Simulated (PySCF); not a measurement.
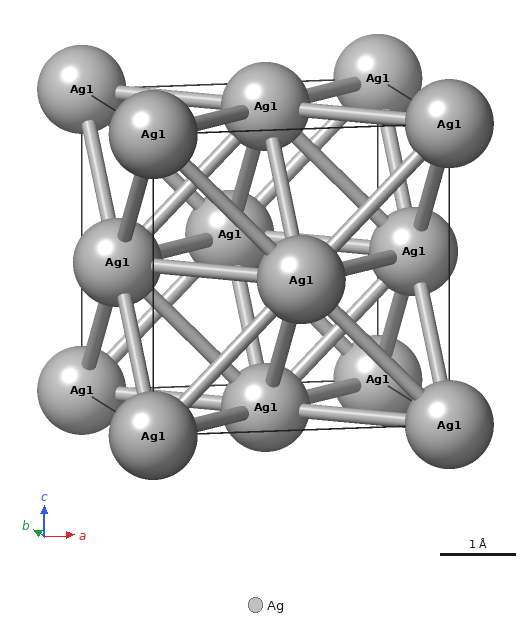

Figure 1. The input geometry (ball-and-stick view of the cell 4 times as large as that of the calculation, set on its symmetry axes, seen slightly off an axis; atoms are numbered from 1 in the order of the input). An atom can appear more than once, as a periodic image.

Band-structure run, with input and output: Ag

- system: Ag (Fm-3m, 1 atom in the cell)
- method: Kohn-Sham DFT of a periodic cell in Gaussian orbitals, PBEsol, DZVP-MOLOPT-SR/GTH-PBE, no spin polarisation (PySCF 2.14.0)

The structure derives from an entry of the Crystallography Open Database. It belongs to a series of runs on one base structure; here: functional = PBEsol.

**Input file**
```python
import json
import numpy as np
from pyscf.pbc import gto, scf, dft, df

cell = gto.Cell()
cell.basis = 'DZVP-MOLOPT-SR-GTH-q11'
cell.pseudo = 'GTH-PBE-q11'
cell.fromfile('Ag.xyz')
cell.ke_cutoff = 77  # hartree
cell.exp_to_discard = 0.02
cell.precision = 1e-08
cell.space_group_symmetry = True
cell.symmorphic = False
cell.max_memory = 5880  # MB
cell.verbose = 4
cell.build()

res = {}
kpts = cell.make_kpts([4, 4, 4], space_group_symmetry=True, time_reversal_symmetry=True)
cell.space_group_symmetry = False  # the mesh holds the operations; no search on the supercells of the integral code
mf = dft.KRKS(cell, kpts, xc='pbesol')
mf = mf.multigrid_numint()
mf = mf.smearing(sigma=0.00183747, method='fermi')  # hartree
mf.conv_tol = 1e-07
mf.max_cycle = 60

mf.kernel()
res.update(converged=bool(mf.converged), e_tot=mf.e_tot, nelec=cell.nelectron, nao=cell.nao, mesh=list(map(int, cell.mesh)), a=cell.lattice_vectors().tolist(), coords=cell.atom_coords().tolist(),
           mo_energy=[np.real(x).tolist() for x in mf.mo_energy], mo_occ=[np.real(x).tolist() for x in mf.mo_occ])
res.update(e_free=mf.e_free, e_zero=mf.e_zero)
res.update(kpts=kpts.kpts_scaled_ibz.tolist(), weights=kpts.weights_ibz.tolist())
res['parts'] = {k: float(np.real(v)) for k, v in mf.scf_summary.items() if np.isscalar(v)}
json.dump(res, open('results.json', 'w'))
if not mf.converged:
    raise SystemExit('SCF not converged')

print('levels (eV)')
for i, kp in enumerate(res['kpts'][:40]):
    print('k %7.4f %7.4f %7.4f  ' % tuple(kp), ' '.join('%.3f' % (x * 27.211386) for x in res['mo_energy'][i][:11]))

mf = mf.to_khf()  # unfold to the whole mesh
kpts = mf.kpts
# Mulliken populations
dm, s = np.asarray(mf.make_rdm1()), np.asarray(mf.get_ovlp())
sites = cell.aoslice_by_atom()[:, 2:]
tot = np.einsum('kij,kji->i', dm, s).real / len(kpts)
res['mulliken'] = [cell.atom_charge(i) - tot[a0:a1].sum() for i, (a0, a1) in enumerate(sites)]
print('Mulliken charges', np.round(res['mulliken'], 5))

scaled = np.array([[0.0, 0.0, 0.0], [0.1, 0.0, 0.1], [0.2, 0.0, 0.2], [0.3, 0.0, 0.3], [0.4, 0.0, 0.4], [0.5, 0.0, 0.5], [0.5, 0.125, 0.625], [0.5, 0.25, 0.75], [0.375, 0.375, 0.75], [0.3125, 0.3125, 0.625], [0.25, 0.25, 0.5], [0.1875, 0.1875, 0.375], [0.125, 0.125, 0.25], [0.0625, 0.0625, 0.125], [0.0, 0.0, 0.0], [0.1, 0.1, 0.1], [0.2, 0.2, 0.2], [0.3, 0.3, 0.3], [0.4, 0.4, 0.4], [0.5, 0.5, 0.5], [0.53125, 0.4375, 0.53125], [0.5625, 0.375, 0.5625], [0.59375, 0.3125, 0.59375], [0.625, 0.25, 0.625], [0.5625, 0.25, 0.6875], [0.5, 0.25, 0.75], [0.5, 0.3, 0.7], [0.5, 0.35, 0.65], [0.5, 0.4, 0.6], [0.5, 0.45, 0.55], [0.5, 0.5, 0.5], [0.475, 0.475, 0.55], [0.45, 0.45, 0.6], [0.425, 0.425, 0.65], [0.4, 0.4, 0.7], [0.375, 0.375, 0.75], [0.625, 0.25, 0.625], [0.583333, 0.166667, 0.583333], [0.541667, 0.083333, 0.541667], [0.5, 0.0, 0.5]])  # GXWKGLUWLK,UX
e_kn = mf.get_bands(cell.get_abs_kpts(scaled))[0]
res.update(band_k=np.asarray(scaled).tolist(), bands=np.asarray(e_kn).real.tolist())
for kp, e in zip(scaled, np.asarray(e_kn).real):
    print('k %7.4f %7.4f %7.4f  ' % tuple(kp), ' '.join('%8.3f' % (x * 27.211386) for x in e[:12]))
res['done'] = True
json.dump(res, open('results.json', 'w'))
```

**File Ag.xyz**
```
1
Lattice="0.0000000000 2.0427500000 2.0427500000 2.0427500000 0.0000000000 2.0427500000 2.0427500000 2.0427500000 0.0000000000" Properties=species:S:1:pos:R:3 pbc="T T T"
Ag     0.0000000000      0.0000000000      0.0000000000
```

Command:
```bash
OMP_NUM_THREADS=4 python -u run.py > log
```

**The program's output**
```
UserWarning: Electron number 11 and spin 0 are not consistent in cell

  warnings.warn('Electron number %d and spin %d are not consistent '
Discarded 0 diffused primitive functions, 0 contracted functions
time reversal: False
k-points in IBZ                         weights
  0:  0.000000,  0.000000,  0.000000    1/64
  1:  0.500000,  0.500000,  0.000000    3/64
  2:  0.500000,  0.500000,  0.500000    4/64
  3:  0.750000,  0.500000,  0.250000    6/64
  4:  0.750000,  0.750000,  0.000000    6/64
  5:  0.750000,  0.750000,  0.250000    24/64
  6:  0.750000,  0.750000,  0.500000    12/64
  7:  0.750000,  0.750000,  0.750000    8/64

******** <class 'pyscf.pbc.scf.smearing.SmearingKsymAdaptedKRKS'> ********
method = SmearingKsymAdaptedKRKS
initial guess = minao
damping factor = 0
level_shift factor = 0
DIIS = <class 'pyscf.scf.diis.CDIIS'>
diis_start_cycle = 1
diis_space = 8
diis_damp = 0
SCF conv_tol = 1e-07
SCF conv_tol_grad = None
SCF max_cycles = 60
direct_scf = True
direct_scf_tol = 1e-13

******** PBC SCF flags ********
N kpts (BZ) = 64
N kpts (IBZ) = 8
Exchange divergence treatment (exxdiv) = ewald
    madelung (= occupied orbital energy shift) = 0.1484643571675699
    Total energy shift due to Ewald probe charge = -1/2 * Nelec*madelung = -0.816553964422
DF object = <pyscf.pbc.df.fft.FFTDF object>
XC functionals = pbesol
small_rho_cutoff = 0
Uniform grid, mesh = [23 23 23]
Set gradient conv threshold to 0.000316228
nelec by numeric integration = 11.00000381242637
init E= -36.9668993897351
    sigma = 0.00183747  Optimized mu = 0.534200680626  entropy = 0.133569220165
nelec by numeric integration = 10.999999999999963
    Total E(T) = -36.9266491223036  Free energy = -36.9268945517386  E0 = -36.9267718370211
cycle= 1 E= -36.9266491223036  delta_E= 0.0403  |g|= 0.593  |ddm|= 7.08
    sigma = 0.00183747  Optimized mu = 0.492637763746  entropy = 0.129906261353
nelec by numeric integration = 10.99999999999999
    Total E(T) = -36.9131485353003  Free energy = -36.9133872341584  E0 = -36.9132678847293
cycle= 2 E= -36.9131485353003  delta_E= 0.0135  |g|= 0.744  |ddm|= 15.7
    sigma = 0.00183747  Optimized mu = 0.511926910705  entropy = 0.129904550782
nelec by numeric integration = 10.999999999999968
    Total E(T) = -36.9550822884131  Free energy = -36.9553209841281  E0 = -36.9552016362706
cycle= 3 E= -36.9550822884131  delta_E= -0.0419  |g|= 0.00783  |ddm|= 9.06
    sigma = 0.00183747  Optimized mu = 0.511714168056  entropy = 0.129904657652
nelec by numeric integration = 10.999999999999973
    Total E(T) = -36.9550877474604  Free energy = -36.9553264433717  E0 = -36.955207095416
cycle= 4 E= -36.9550877474604  delta_E= -5.46e-06  |g|= 0.000632  |ddm|= 0.0783
    sigma = 0.00183747  Optimized mu = 0.511683116839  entropy = 0.129904650816
nelec by numeric integration = 10.99999999999997
    Total E(T) = -36.9550877778872  Free energy = -36.9553264737859  E0 = -36.9552071258365
cycle= 5 E= -36.9550877778872  delta_E= -3.04e-08  |g|= 1.68e-06  |ddm|= 0.00764
    sigma = 0.00183747  Optimized mu = 0.511683022906  entropy = 0.129904650768
```

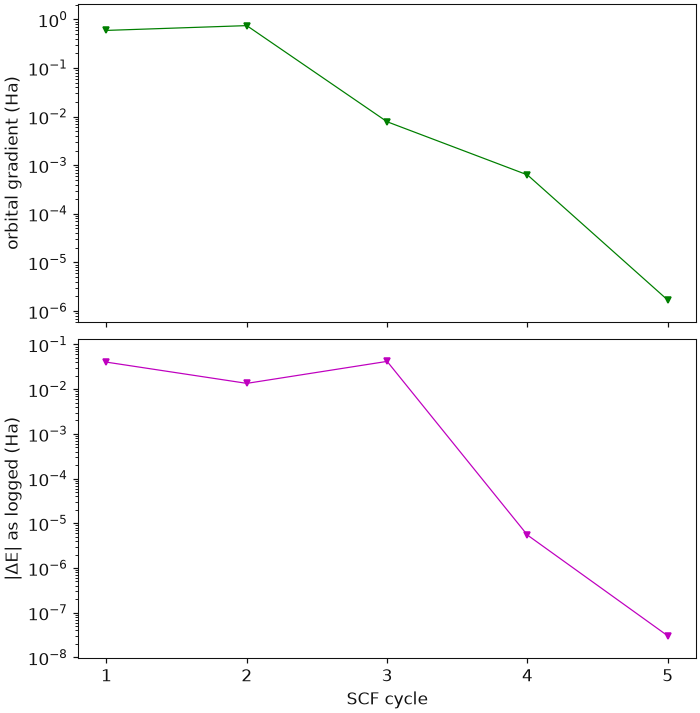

Figure 2. Convergence of the self-consistent field: orbital gradient and size of the energy change against the SCF cycle. The residual falls almost steadily, with no more than small rises.

```
nelec by numeric integration = 10.999999999999972
    Total E(T) = -36.9550877778854  Free energy = -36.955326473784  E0 = -36.9552071258347
Extra cycle  E= -36.9550877778854  delta_E= 1.81e-12  |g|= 2.19e-06  |ddm|= 4.52e-05
converged SCF energy = -36.9550877778854
levels (eV)
k  0.0000  0.0000  0.0000   5.248 8.272 8.272 8.272 9.315 9.315 33.646 35.313 35.313 35.313 42.433
k  0.5000  0.5000  0.0000   6.613 6.761 10.088 10.336 10.337 14.635 19.861 24.023 24.023 30.863 31.926
k  0.5000  0.5000  0.5000   6.653 8.248 8.248 10.124 10.124 12.611 16.725 31.846 31.846 33.801 38.860
k  0.7500  0.5000  0.2500   7.368 7.988 7.988 9.324 10.338 19.058 19.058 20.155 21.353 40.710 41.049
k  0.7500  0.7500  0.0000   7.035 7.472 9.153 9.153 9.249 9.690 28.151 28.151 30.026 31.063 35.828
k  0.7500  0.7500  0.2500   7.132 7.698 8.745 9.115 10.182 14.080 19.239 24.454 27.045 32.003 41.301
k  0.7500  0.7500  0.5000   7.697 7.931 8.314 8.931 9.330 12.528 22.440 22.535 31.554 33.357 42.598
k  0.7500  0.7500  0.7500   6.621 8.474 8.474 8.484 9.443 9.443 24.457 33.726 33.726 35.236 41.321
Mulliken charges [0.]
nelec by numeric integration = 10.999999999999972
k  0.0000  0.0000  0.0000      5.248    8.272    8.272    8.272    9.315    9.315   33.646   35.313   35.313   35.313   42.433   42.433
k  0.1000  0.0000  0.1000      5.649    8.111    8.425    8.425    9.160    9.385   32.473   33.071   33.071   38.113   42.340   44.425
k  0.2000  0.0000  0.2000      6.654    7.708    8.857    8.857    8.964    9.572   29.693   29.693   31.328   33.277   38.454   47.426
k  0.3000  0.0000  0.3000      7.079    7.244    9.477    9.477    9.811   10.069   26.783   26.783   27.236   30.931   33.911   51.475
k  0.4000  0.0000  0.4000      6.774    6.891   10.010   10.076   10.076   12.655   22.502   24.762   24.762   30.862   32.236   49.698
k  0.5000  0.0000  0.5000      6.613    6.761   10.088   10.336   10.337   14.635   19.861   24.023   24.023   30.863   31.926   49.049
k  0.5000  0.1250  0.6250      6.934    7.073    9.365    9.765   10.337   16.149   19.942   22.162   22.605   34.102   35.513   47.256
k  0.5000  0.2500  0.7500      7.368    7.988    7.988    9.324   10.338   19.058   19.058   20.155   21.353   40.710   41.049   41.049
k  0.3750  0.3750  0.7500      7.054    7.474    8.986    9.538   10.050   17.375   18.389   20.274   26.158   33.798   41.008   46.934
k  0.3125  0.3125  0.6250      7.425    8.044    8.303    9.155    9.724   15.220   19.760   20.991   28.530   33.577   45.400   47.298
k  0.2500  0.2500  0.5000      7.697    7.931    8.314    8.931    9.330   12.528   22.440   22.535   31.554   33.357   42.598   44.188
k  0.1875  0.1875  0.3750      7.346    7.859    8.465    8.914    8.929   10.589   25.043   25.332   35.164   35.418   38.834   42.016
k  0.1250  0.1250  0.2500      6.391    7.994    8.546    8.585    9.056    9.595   28.416   28.527   36.249   37.594   39.397   40.632
k  0.0625  0.0625  0.1250      5.559    8.185    8.354    8.382    9.235    9.336   31.761   33.295   34.947   36.006   42.518   43.276
k  0.0000  0.0000  0.0000      5.248    8.272    8.272    8.272    9.315    9.315   33.646   35.313   35.313   35.313   42.433   42.433
k  0.1000  0.1000  0.1000      5.546    8.207    8.354    8.354    9.288    9.288   31.228   34.993   34.993   35.184   43.111   43.111
k  0.2000  0.2000  0.2000      6.294    8.208    8.478    8.478    9.325    9.325   26.560   34.218   34.218   35.669   42.384   42.384
k  0.3000  0.3000  0.3000      6.755    8.426    8.426    9.111    9.616    9.616   22.443   33.198   33.198   34.728   40.392   40.392
k  0.4000  0.4000  0.4000      6.709    8.303    8.303    9.971    9.971   11.084   18.789   32.243   32.243   34.033   39.214   39.214
k  0.5000  0.5000  0.5000      6.653    8.248    8.248   10.124   10.124   12.611   16.725   31.846   31.846   33.801   38.860   38.860
k  0.5312  0.4375  0.5312      6.805    8.154    8.373    9.644   10.103   13.336   16.768   29.388   30.896   32.266   40.298   43.409
k  0.5625  0.3750  0.5625      7.146    7.953    8.716    8.915   10.052   14.820   16.947   25.660   29.132   32.105   43.193   47.085
k  0.5938  0.3125  0.5938      7.234    7.793    8.633    9.178   10.004   16.551   17.380   22.308   27.445   33.109   45.347   45.683
k  0.6250  0.2500  0.6250      7.054    7.474    8.986    9.538   10.050   17.375   18.389   20.274   26.158   33.798   41.008   46.934
k  0.5625  0.2500  0.6875      7.231    7.549    8.613    9.438   10.221   17.820   18.736   20.349   23.665   36.125   41.019   44.682
k  0.5000  0.2500  0.7500      7.368    7.988    7.988    9.324   10.338   19.058   19.058   20.155   21.353   40.710   41.049   41.049
k  0.5000  0.3000  0.7000      7.454    7.852    8.100    9.305   10.208   17.896   18.074   21.792   22.656   37.640   42.406   44.683
k  0.5000  0.3500  0.6500      7.521    7.676    8.439    9.081   10.056   16.181   17.286   24.399   24.807   35.136   43.741   47.174
k  0.5000  0.4000  0.6000      7.119    7.948    8.669    9.002   10.064   14.575   16.909   27.228   27.368   33.449   41.932   47.903
k  0.5000  0.4500  0.5500      6.784    8.165    8.356    9.701   10.106   13.244   16.761   30.102   30.285   32.701   39.948   43.151
k  0.5000  0.5000  0.5000      6.653    8.248    8.248   10.124   10.124   12.611   16.725   31.846   31.846   33.801   38.860   38.860
k  0.4750  0.4750  0.5500      6.752    8.186    8.329    9.790   10.111   13.102   16.752   30.163   31.200   32.448   39.824   42.330
k  0.4500  0.4500  0.6000      7.007    8.033    8.557    9.189   10.075   14.180   16.852   27.105   29.856   32.027   41.991   45.990
k  0.4250  0.4250  0.6500      7.239    7.893    8.709    8.896   10.030   15.499   17.083   24.267   28.426   32.376   44.322   46.988
k  0.4000  0.4000  0.7000      7.203    7.737    8.676    9.268   10.001   16.896   17.501   21.714   27.147   33.392   44.599   46.026
k  0.3750  0.3750  0.7500      7.054    7.474    8.986    9.538   10.050   17.375   18.389   20.274   26.158   33.798   41.008   46.934
k  0.6250  0.2500  0.6250      7.054    7.474    8.986    9.538   10.050   17.375   18.389   20.274   26.158   33.798   41.008   46.934
k  0.5833  0.1667  0.5833      6.845    7.087    9.558    9.807   10.207   16.033   19.879   20.876   25.007   32.402   36.165   47.964
k  0.5417  0.0833  0.5417      6.685    6.836   10.011   10.094   10.304   15.033   19.875   22.946   24.275   31.395   33.054   48.750
k  0.5000  0.0000  0.5000      6.613    6.761   10.088   10.336   10.337   14.635   19.861   24.023   24.023   30.863   31.926   49.049
```

**Key numbers**

```tsv
quantity	value
outcome	converged
space group (tolerance 0.01 Å)	Fm-3m (225)
electrons treated	11
free energy	−1005.6057 eV
total energy	−1005.5992 eV
Fermi energy	13.924 eV
gap on the k-point mesh	none (metallic)
hardware	4 threads of Arm Neoverse V1, 24 GiB of memory available, shared host
wall time	32 s (CPU time 1.8 min)
peak memory	1.6 GiB
```

Points of doubt noted for this run: coarse mesh. The k-point mesh is coarse for a cell of this size, so the results may not be converged.
